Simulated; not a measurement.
## Debugging a many-body input for NaTaO3 (Pnma)

A first try at the G0W0 gap of NaTaO3 (Pnma), what the program said, and an input that works.

Method: G0W0 on LDA, plane waves, PAW.

**1. The starting structure**

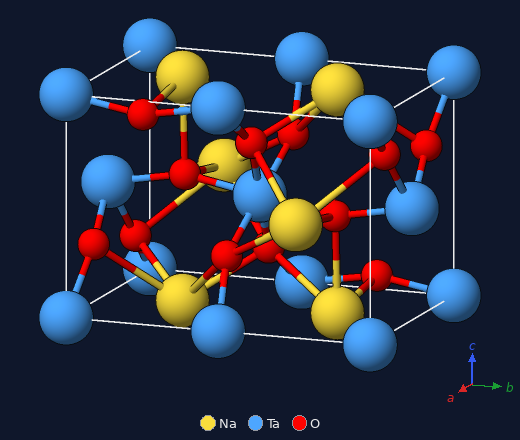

The starting structure, seen slightly off an axis (sodium yellow, tantalum blue, oxygen red). Bonds to atoms that aren't drawn are left out. Some periodic images of atoms are drawn too.

The cell and positions come from the Crystallography Open Database and are kept as given unless a step says otherwise. Spin-orbit coupling is left out unless a step names it. The default PAW set here is soft_2. Its files were made with PBE.

**2. First try**

Contents of input.yaml:

```yaml
crystal:
  lattice:
    - [5.5212, 0.0, 0.0]
    - [0.0, 7.789, 0.0]
    - [0.0, 0.0, 5.4768]
  atoms:
    - { symbol: Na, position: [0.518, 0.25, 0.0023] }
    - { symbol: Na, position: [0.482, 0.75, 0.9977] }
    - { symbol: Na, position: [0.982, 0.75, 0.5023] }
    - { symbol: Na, position: [0.018, 0.25, 0.4977] }
    - { symbol: Ta, position: [0.0, 0.0, 0.0] }
    - { symbol: Ta, position: [0.0, 0.5, 0.0] }
    - { symbol: Ta, position: [0.5, 0.0, 0.5] }
    - { symbol: Ta, position: [0.5, 0.5, 0.5] }
    - { symbol: O, position: [0.9899, 0.25, 0.9384] }
    - { symbol: O, position: [0.0101, 0.75, 0.0616] }
    - { symbol: O, position: [0.5101, 0.75, 0.4384] }
    - { symbol: O, position: [0.4899, 0.25, 0.5616] }
    - { symbol: O, position: [0.2845, 0.031, 0.2143] }
    - { symbol: O, position: [0.7155, 0.531, 0.7857] }
    - { symbol: O, position: [0.2155, 0.969, 0.7143] }
    - { symbol: O, position: [0.7845, 0.469, 0.2857] }
    - { symbol: O, position: [0.7155, 0.969, 0.7857] }
    - { symbol: O, position: [0.2845, 0.469, 0.2143] }
    - { symbol: O, position: [0.7845, 0.031, 0.2857] }
    - { symbol: O, position: [0.2155, 0.531, 0.7143] }
kpoints:
  mp_grid: { grid: [2, 2, 2] }
hamiltonian:
  xc: lda
scf:
  occupations: { method: fixed }
gw:
  n_empty_bands: 4
  ecut_chi: 40
  qp_bands: [v4, c4]
  qp_kpoints: band_edges
  screening: { model: contour_deformation }
```

Command:

```
$ dft run input.yaml --threads 24 --pin off --max-ram 82944MiB --backend cuda --events-out ev --progress --plain --runs-dir out --devices 1 --max-vram 78GiB
```

Numbers of over 12 decimals in the logs are rounded to 6 here.

The log of the run:

```text
GPUs: using 1 of 1 available (devices: 1).
Engine: dft, aarch64-unknown-linux-gnu
Pseudopotentials: kind: paw
Pseudopotential: Na, paw, valence charge 9, recommended cutoff 420 eV (normal), Na.paw
Pseudopotential: Ta, paw, valence charge 13, recommended cutoff 420 eV (normal), Ta.paw
Pseudopotential: O, paw, valence charge 6, recommended cutoff 420 eV (normal), O.paw
Functional definition: SPW92
  exchange = slater_x
  correlation = pw_c
[...]
Crystal: 20 atoms, lattice volume = 235.528 Å³
Basis set: ecut = 420 eV, 4555 PW (Γ)
Bands: 100, of which v1, the nominal top of the filled ones, is band 80 counted from 1 (79 counted from 0)
Symmetry: 8 space group operations
Space group: Pnma (ITA 62), of the structure as read, at distance tolerance 6.2e-5 Å
k-points: 8
Non-local potential: Na, projectors of the file, l = 0: 3, l = 1: 2, l = 2: 1
Non-local potential: Ta, projectors of the file, l = 0: 3, l = 1: 2, l = 2: 2, l = 3: 1
Non-local potential: O, projectors of the file, l = 0: 2, l = 1: 2, l = 2: 1
PAW form: soft (Blöchl's): semilocal exchange-correlation on the pseudo side does not see the compensation charge
PAW frozen core: Na, regenerated for the run's functional, and the local potential with it (the file was generated under x = pbe(κ = 0.804, μ = 0.219515), c = pbe(β = 0.066725))
PAW frozen core: Ta, regenerated for the run's functional, and the local potential with it (the file was generated under x = pbe(κ = 0.804, μ = 0.219515), c = pbe(β = 0.066725))
PAW frozen core: O, regenerated for the run's functional, and the local potential with it (the file was generated under x = pbe(κ = 0.804, μ = 0.219515), c = pbe(β = 0.066725))
PAW one-centre angular grid: Na, 110 points (default); XC on 64 Gauss nodes
PAW one-centre angular grid: Ta, 590 points (default); XC on 64 Gauss nodes
PAW one-centre angular grid: O, 110 points (default); XC on 64 Gauss nodes
Initial density: superposition of atomic densities (neutral atoms: chi_scale 0, normalization atom), corrected by the library's trained network
Initial wavefunctions: pseudopotential atomic-orbital guess
[...]
Functional: x = slater, c = lda
SCF iter   1: F=—  HF=-51284.005589 eV  |F-HF|=—  |Δ(HF+E_count)|=         —  Δρ=1.86e-2  dr2=7.44e-1  ethr=1.77e-3  ⟨swp⟩=4.6  Hψ=2744  notcnv=0  defer=134
preconditioner: auto → Resta (q_TF=auto, 2.558 Å⁻¹)  ε∞=4.1  [insulator: Δε(μ)=2.254 eV  Ē_g=15.074 eV  n_scr=62 (ndim 8)  ℏωp=26.5 eV  f_vac=0.021  ε∞_Penn≈4.1]
SCF iter   2: F=—  HF=-51283.823895 eV  |F-HF|=—  |Δ(HF+E_count)|=   1.82e-1  Δρ=5.86e-3  dr2=4.02e-2  ethr=4.65e-4  ⟨swp⟩=2.0  Hψ=1271  notcnv=0  defer=134
SCF iter   3: F=—  HF=-51283.812680 eV  |F-HF|=—  |Δ(HF+E_count)|=   1.12e-2  Δρ=2.12e-3  dr2=6.76e-3  ethr=2.52e-5  ⟨swp⟩=2.0  Hψ=1097  notcnv=0  defer=138
SCF iter   4: F=—  HF=-51283.810768 eV  |F-HF|=—  |Δ(HF+E_count)|=   1.91e-3  Δρ=5.42e-4  dr2=5.55e-4  ethr=4.22e-6  ⟨swp⟩=2.2  Hψ=1029  notcnv=0  defer=140
SCF iter   5: F=—  HF=-51283.810664 eV  |F-HF|=—  |Δ(HF+E_count)|=   1.04e-4  Δρ=2.17e-4  dr2=9.86e-5  ethr=3.47e-7  ⟨swp⟩=2.2  Hψ=1122  notcnv=0  defer=100
SCF iter   6: F=—  HF=-51283.810649 eV  |F-HF|=—  |Δ(HF+E_count)|=   1.57e-5  Δρ=7.96e-5  dr2=1.50e-5  ethr=6.16e-8  ⟨swp⟩=2.0  Hψ=1074  notcnv=0  defer=100
SCF iter   7: F=—  HF=-51283.810646 eV  |F-HF|=—  |Δ(HF+E_count)|=   2.16e-6  Δρ=1.83e-5  dr2=9.81e-7  ethr=9.40e-9  ⟨swp⟩=2.1  Hψ=1038  notcnv=0  defer=100
SCF iter   8: F=-51283.810646 eV  HF=-51283.810646 eV  |F-HF|=6.48e-9  |Δ(HF+E_count)|=   2.28e-7  Δρ=2.21e-6  dr2=1.58e-8  ethr=6.25e-11  ⟨swp⟩=10.9  Hψ=3271  notcnv=0
SCF 1 converged in 8 iterations: F = -51283.810646 eV  dr2 = 1.58e-8
[...]
NSCF: frozen V_eff on 8 k-points
[...]
SCF converged after 8 iterations
[...]
1    77      7.0684   -25.6056     3.6856   -20.4601  0.7146     5.4845     5.6085  root ?
     1    78      7.0684   -25.6056     3.6856   -20.4601  0.7146     5.4845     5.6085  root ?
     1    79      7.2104   -25.5550     3.6579   -20.5261  0.7142     5.7372     5.8394  root ?
     1    80      7.2104   -25.5550     3.6579   -20.5261  0.7142     5.7372     5.8394  root ?
     1    81     11.5365   -14.5195    -2.7788   -20.3236  0.7819    14.9039    14.5619  root ?
     1    82     11.5365   -14.5195    -2.7788   -20.3236  0.7819    14.9039    14.5619  root ?
     1    83     11.5655   -14.6885    -2.5683   -20.4261  0.7956    15.1012    14.7348  root ?
     1    84     11.5655   -14.6885    -2.5683   -20.4261  0.7956    15.1012    14.7348  root ?
     2    77      7.1071   -25.4153     3.6624   -20.4118  0.7120     5.6670     5.7659  root
     2    78      7.1071   -25.4153     3.6624   -20.4118  0.7120     5.6670     5.7659  root
     2    79      7.4640   -25.9292     3.6286   -20.8319  0.7212     5.8780     5.9954  root ?
     2    80      7.4640   -25.9292     3.6286   -20.8319  0.7212     5.8780     5.9954  root ?
     2    81     10.1837   -12.8632    -2.7206   -18.9125  0.7970    13.8681    13.5124  root ?
     2    82     10.1837   -12.8632    -2.7206   -18.9125  0.7970    13.8681    13.5124  root ?
     2    83     11.4555   -14.3898    -2.6917   -20.1301  0.7836    14.8336    14.5041  root ?
     2    84     11.4555   -14.3898    -2.6917   -20.1301  0.7836    14.8336    14.5041  root ?
[...]
5    79      7.4841   -25.8787     3.6281   -20.8867  0.7186     6.0242     6.1201  root
     5    80      7.4841   -25.8787     3.6281   -20.8867  0.7186     6.0242     6.1201  root
[...]
7    80      7.1045   -25.4871     3.6876   -20.4530  0.7111     5.6580     5.7581  root ?
     7    81     11.5375   -14.6029    -2.7616   -20.3941  0.7800    14.9030    14.5670  root ?
     7    82     11.5375   -14.6029    -2.7616   -20.3941  0.7800    14.9030    14.5670  root ?
     7    83     11.5375   -14.6029    -2.7616   -20.3941  0.7800    14.9030    14.5670  root ?
     7    84     11.5375   -14.6029    -2.7616   -20.3941  0.7800    14.9030    14.5670  root ?
```

It took 2.4 s on 1 × NVIDIA GB200 (shared by 2 runs) with 24 threads of Arm Neoverse V2, shared host; peak memory 1.3 GiB.

**What went wrong?**

The run ended normally, though the input holds a fault or crude settings.

The fault: four empty bands in G0W0. The sums over empty states are cut off almost at the gap, so screening and correlation are far from complete.

It printed a gap of 7.02 eV, which is an artefact of the settings.

**3. A better input**

G0W0 replaces the xc potential by the self-energy, built once from these orbitals. Only a window of levels is corrected, while the sums run over the empty bands that the input names.

Changes to input.yaml since step 2:

```diff
@@ -33,4 +33,4 @@
 gw:
-  n_empty_bands: 4
-  ecut_chi: 40
+  n_empty_bands: 456
+  ecut_chi: 90
   qp_bands: [v4, c4]
```

The log of the run:

```text
GPUs: using 1 of 1 available (devices: 1).
[...]
Crystal: 20 atoms, lattice volume = 235.528 Å³
Basis set: ecut = 420 eV, 4555 PW (Γ)
Bands: 100, of which v1, the nominal top of the filled ones, is band 80 counted from 1 (79 counted from 0)
[... 1 set-up line as in the run before ...]
[...]
k-points: 8
[...]
SCF iter   1: F=—  HF=-51284.005589 eV  |F-HF|=—  |Δ(HF+E_count)|=         —  Δρ=1.86e-2  dr2=7.44e-1  ethr=1.77e-3  ⟨swp⟩=4.6  Hψ=2744  notcnv=0  defer=134
[...]
SCF iter   8: F=-51283.810646 eV  HF=-51283.810646 eV  |F-HF|=6.48e-9  |Δ(HF+E_count)|=   2.28e-7  Δρ=2.21e-6  dr2=1.58e-8  ethr=6.25e-11  ⟨swp⟩=10.9  Hψ=3271  notcnv=0
SCF 1 converged in 8 iterations: F = -51283.810646 eV  dr2 = 1.58e-8
[...]
NSCF: frozen V_eff on 8 k-points
[...]
SCF converged after 8 iterations
[...]
0    84     10.2408   -12.9687    -4.8020   -19.0141  0.7880    11.5116    11.4843  root
     1    77      7.0684   -25.6056     4.8841   -20.4601  0.7270     6.8055     6.8069  root
     1    78      7.0684   -25.6056     4.8841   -20.4601  0.7270     6.8055     6.8069  root
     1    79      7.2104   -25.5550     4.8058   -20.5261  0.7284     6.9863     6.9873  root
     1    80      7.2104   -25.5550     4.8058   -20.5261  0.7284     6.9863     6.9873  root
     1    81     11.5365   -14.5195    -4.5240   -20.3236  0.7708    12.8482    12.8167  root
     1    82     11.5365   -14.5195    -4.5240   -20.3236  0.7708    12.8482    12.8167  root
     1    83     11.5655   -14.6885    -4.4582   -20.4261  0.7694    12.8764    12.8450  root
[...]
7    81     11.5375   -14.6029    -4.5148   -20.3941  0.7692    12.8460    12.8138  root
     7    82     11.5375   -14.6029    -4.5148   -20.3941  0.7692    12.8460    12.8138  root
     7    83     11.5375   -14.6029    -4.5148   -20.3941  0.7692    12.8460    12.8138  root
     7    84     11.5375   -14.6029    -4.5148   -20.3941  0.7692    12.8460    12.8138  root
```

The job ended after 4.7 s (1 × NVIDIA GB200 (shared by 2 runs) with 24 threads; peak memory 1.9 GiB).

Numbers from this step:

* bands summed: 536
* RPA ε∞ on this mesh (eigenvalues): 5.661, 6.187, 6.473
* plane waves in the screening matrix: 477
* q-points in the mesh: 8
* G0W0 gap on the mesh: 3.935 eV
* k of the valence top: 0, 0, 0
* k of the conduction bottom: 0, 0, 0
* starting gap on the mesh: 2.554 eV
* Z at the valence top: 0.7306
* Z at the conduction bottom: 0.7906
* least direct G0W0 gap on the computed points: 3.935 eV

The gap on the mesh goes from 2.55 eV to 3.94 eV, a correction of +1.38 eV. Between the two edge states, bare exchange in place of the xc potential would open the gap by 10.74 eV, and correlation takes back 9.36 eV.

**4. Summary of results**

| Property | Result |
| --- | --- |
| first try | converged after 2.4 s |
| better run | G0W0 gap on the mesh 3.94 eV (2×2×2 mesh, 456 empty bands, screening to 90 eV) |

In words: The second run differs in: empty bands and screening cutoff (eV). Bands and cutoff are finite, so the gap is not at the basis limit. The miss can reach some tenths of an eV and take either sign; the mesh is an error of its own. The 2×2×2 mesh is coarse for this cell (its supercell is 11 Å along the shortest edge). The RPA ε∞ on it, from the LDA start, is 5.66, 6.19 and 6.47; such meshes misread the long-range screening, most where the gap is narrow. The many-body steps are scalar-relativistic: spin-orbit coupling is not in them.

[Paths, hosts, dates, memory and timing lines, banners, echoed tables and standing remarks are left out of the program output.]

[Logs are printed without paths, hosts, clocks, repeated set-up lines and the standing remarks that a program may print on its own settings, such as how far it seeks lower states.]

[Runs of the session that timed out or met a known fault of the program may be left out.]

[Cells called generated may have been cut or substituted from an entry of the Crystallography Open Database or the Materials Project.]

[Hosts, paths, dates, database ids (printed as entryN), source tags and the programs' standing remarks are cut or masked in the printed files.]
